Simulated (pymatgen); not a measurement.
# Replacing As by V in YbAs: what the powder lines tell

YbAs (space group Fm3̄m, No. 225); a = 5.698 Å. Kinematic patterns for neutrons of 1.622 Å, with 50 % of the As atoms replaced at random by V. Each pattern is scaled to its strongest line.

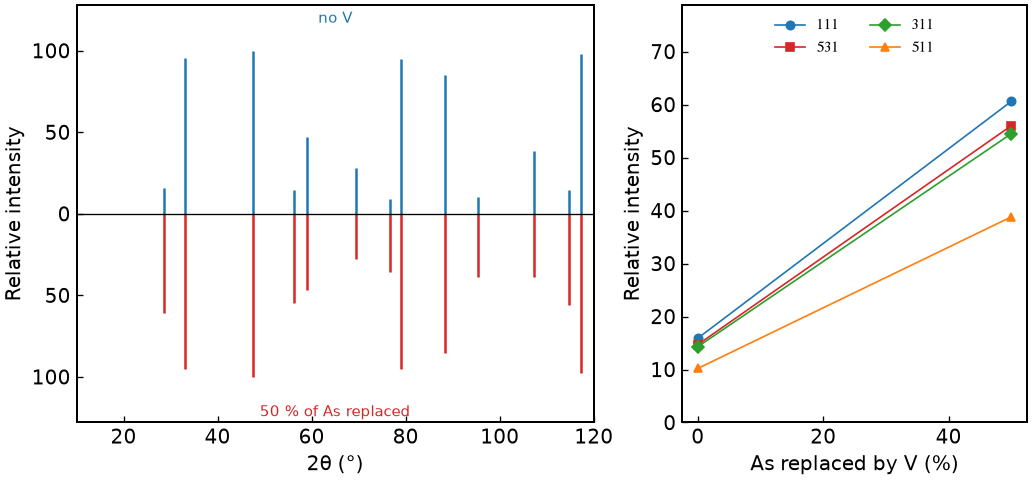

(111) at 28.54° changes most, from 16 % of the strongest line to 61 %. For neutrons As has a scattering length of 6.6 fm and V one of −0.4 fm, so the site's average goes to 3.1 fm. The cell was kept fixed, so the lines stay where they are; in a real solid solution the lattice constants would change too and shift them.

Unless a measurement is named, the values are calculated.

Measured cost of the runs behind these results (pymatgen, neutron powder pattern, YbAs): 2 runs, 1.8 s each, on 1 thread of Arm Neoverse V1, shared host.
